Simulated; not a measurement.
# AlBH₄O: a few dozen steps of dynamics

What does AlBH₄O do in its first 10 fs with a Langevin thermostat, with the temperature set to 1500 K?

Method: BLYP/def2-SVP with D3(BJ) dispersion; program: unnamed code, Gaussian basis.

## Step 1: The geometry

An earlier PBE0-D4 in a triple-zeta def2 set relaxation fixed the geometry.

SMILES `[BH2][AlH][OH]`, 7 atoms, charge 0, spin multiplicity 1.

Atoms are counted from 1 here; the program's logs count them from 0.

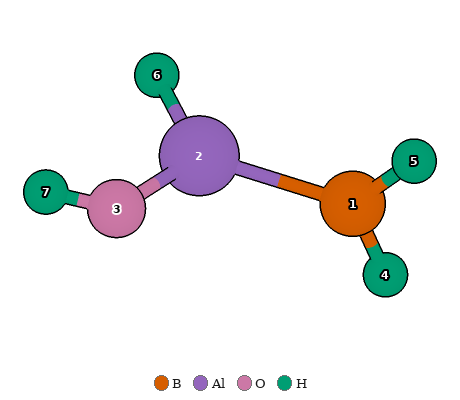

The geometry (boron orange, aluminium purple, oxygen pink, hydrogen teal); atoms are numbered from 1 in the order of the file.

## Step 2: The run

in.yaml

```yaml
crystal:
  periodic: [false, false, false]
  atoms:
    - {symbol: B, position_ang: [-1.318820, 0.360371, -0.676887]}
    - {symbol: Al, position_ang: [0.400563, 0.053410, 0.526912]}
    - {symbol: O, position_ang: [1.617761, -0.939738, -0.129806]}
    - {symbol: H, position_ang: [-2.283565, -0.350122, -0.622216]}
    - {symbol: H, position_ang: [-1.413527, 1.270896, -1.451795]}
    - {symbol: H, position_ang: [0.627474, 0.676941, 1.977666]}
    - {symbol: H, position_ang: [2.431313, -1.139758, 0.330426]}
basis:
  gaussian: {orbitals: def2-SVP}
hamiltonian: {xc: {name: BLYP}, dispersion: d3bj}
md: {timestep: 0.5 fs, n_steps: 20, ensemble: nvt_langevin, temperature: 1500, initial_velocities: maxwell_boltzmann, friction: 0.01, seed: 614}
```

The run is started by

```console
$ dft run in.yaml --threads 2 --pin off --events-out ev --progress --plain --max-ram 4352MiB
```

Log (excerpt; [...] marks lines left out):

```text
Functional definition: BLYP
  name "BLYP"
  cite "Becke, Phys. Rev. A 38, 3098 (1988) doi:10.1103/PhysRevA.38.3098"
  cite "Lee, Yang & Parr, Phys. Rev. B 37, 785 (1988) doi:10.1103/PhysRevB.37.785"
[...]
722 factors; their error is unknown
[...]
mean field -9379.97967572 eV, -344.7078951040 hartree, gradient 4.6e-5 eV, S^2 0.000000; 0 other end points of the search recorded, 0 dependent functions left out
[...]
reference -9379.97999936 eV, -344.7079069977 hartree; 15, 15 occupied and 51, 51 virtual orbitals, 722 factors
md step     0: t =     0.00 fs  T =  1285.7 K  F+E_penalty+E_count = -9380.17271053 eV  E_kin = 1.163340 eV  (25 SCF iters)
[...]
md step     5: t =     2.50 fs  T =   816.3 K  F+E_penalty+E_count = -9379.84968312 eV  E_kin = 0.738588 eV  (28 SCF iters, 3 dispersion substeps)
[...]
md step    10: t =     5.00 fs  T =   750.9 K  F+E_penalty+E_count = -9379.84984319 eV  E_kin = 0.679457 eV  (28 SCF iters, 3 dispersion substeps)
[...]
md step    15: t =     7.50 fs  T =   753.8 K  F+E_penalty+E_count = -9379.86262923 eV  E_kin = 0.682032 eV  (28 SCF iters, 3 dispersion substeps)
[...]
md step    19: t =     9.50 fs  T =   718.0 K  F+E_penalty+E_count = -9379.67544970 eV  E_kin = 0.649649 eV  (28 SCF iters, 3 dispersion substeps)
[...]
md step    20: t =    10.00 fs  T =   630.5 K  F+E_penalty+E_count = -9379.63196154 eV  E_kin = 0.570513 eV  (28 SCF iters, 3 dispersion substeps)
Total energy: -9379.63228988 eV, -344.6951289101 hartree
Atom 0 at    -1.357996     0.285380    -0.870019 Å, force    -0.769921    -2.920508     2.469038 eV/Å
Atom 1 at     0.416333     0.080150     0.541030 Å, force    -1.477427     0.222619    -0.052470 eV/Å
Atom 2 at     1.645003    -0.916777    -0.028319 Å, force    -1.918812    -0.173540    -1.726306 eV/Å
Atom 3 at    -2.446730    -0.510215    -0.889476 Å, force     1.776699     0.930096     0.121684 eV/Å
Atom 4 at    -1.500987     1.162026    -1.550702 Å, force    -0.135038     2.127756    -1.771382 eV/Å
Atom 5 at     0.688920     0.505187     2.070789 Å, force    -0.284246     0.289660    -0.106171 eV/Å
Atom 6 at     2.504030    -1.033460     0.276416 Å, force     2.808745    -0.476083     1.065607 eV/Å
Dipole moment:     0.180278     0.123005     0.021432 e Å
```

Run time: 18 s. Hardware: 2 threads of Arm Neoverse V1, shared host.

## Step 3: Frames and traces

Step by step, with energies from the first frame:

| time (fs) | T (K) | potential (meV) | B1–H4 (Å) |
| --- | --- | --- | --- |
| 0.0 | 1286 | 0.0 | 1.199 |
| 0.5 | 1120 | 40.8 | 1.175 |
| 1.0 | 1080 | 117.4 | 1.154 |
| 1.5 | 1066 | 209.5 | 1.139 |
| 2.0 | 911 | 283.2 | 1.128 |
| 2.5 | 816 | 323.0 | 1.121 |
| 3.0 | 784 | 336.3 | 1.122 |
| 3.5 | 658 | 334.9 | 1.129 |
| 4.0 | 708 | 329.5 | 1.142 |
| 4.5 | 715 | 323.5 | 1.163 |
| 5.0 | 751 | 322.9 | 1.190 |
| 5.5 | 714 | 330.4 | 1.217 |
| 6.0 | 697 | 329.7 | 1.243 |
| 6.5 | 758 | 317.8 | 1.268 |
| 7.0 | 760 | 309.6 | 1.292 |
| 7.5 | 754 | 310.1 | 1.311 |
| 8.0 | 751 | 327.1 | 1.327 |
| 8.5 | 803 | 369.4 | 1.340 |
| 9.0 | 768 | 432.8 | 1.349 |
| 9.5 | 718 | 497.3 | 1.352 |
| 10.0 | 631 | 540.7 | 1.349 |

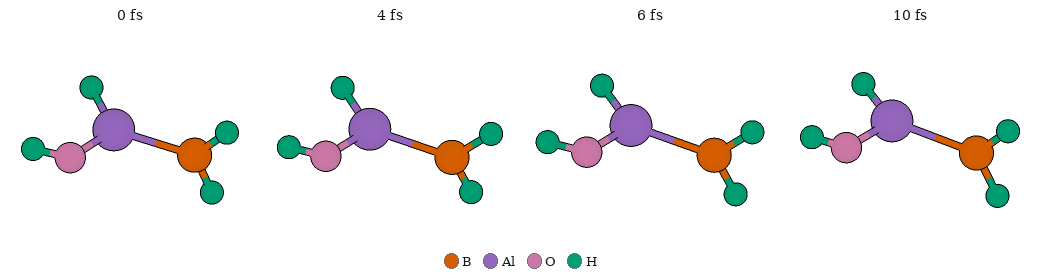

Four frames; sticks are those of the first frame.

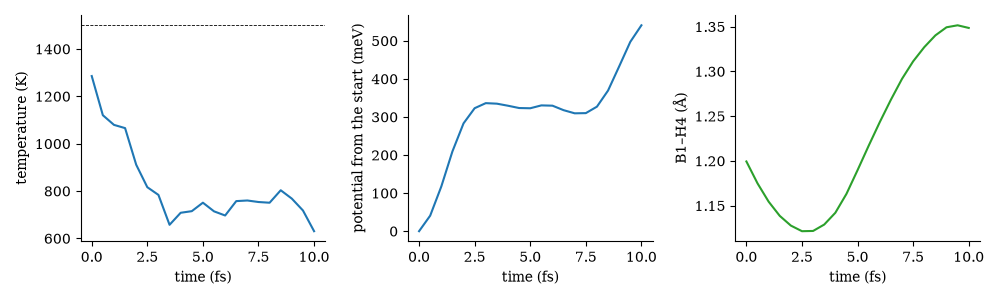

Temperature (the set value dashed), potential energy and the bond that swings most.

Positions (Å) and forces (eV/Å) at 10.0 fs:

```xyz
7

B    -1.358    0.285   -0.870   -0.770   -2.921    2.469
Al    0.416    0.080    0.541   -1.477    0.223   -0.052
O     1.645   -0.917   -0.028   -1.919   -0.174   -1.726
H    -2.447   -0.510   -0.889    1.777    0.930    0.122
H    -1.501    1.162   -1.551   -0.135    2.128   -1.771
H     0.689    0.505    2.071   -0.284    0.290   -0.106
H     2.504   -1.033    0.276    2.809   -0.476    1.066
```

## Step 4: Outcome

| quantity | value |
| --- | --- |
| length | 20 steps of 0.5 fs |
| temperature, first and last frame | 1286, 631 K |
| temperature, second half | mean 737 K, from 631 to 803 K |
| swing of the potential | 541 meV |
| range of B1–H4 | 1.121 to 1.352 Å |

From 1286 K at the start the temperature swings between 631 and 1286 K: with 7 atoms it has no steady value yet; starting near a minimum, about half of the kinetic energy flows into the potential. The first value differs from the one set because the log counts other degrees of freedom than the draw of velocities did. B1–H4 swings most, by 0.23 Å; no bond breaks. A run of 10 fs gives no averages.
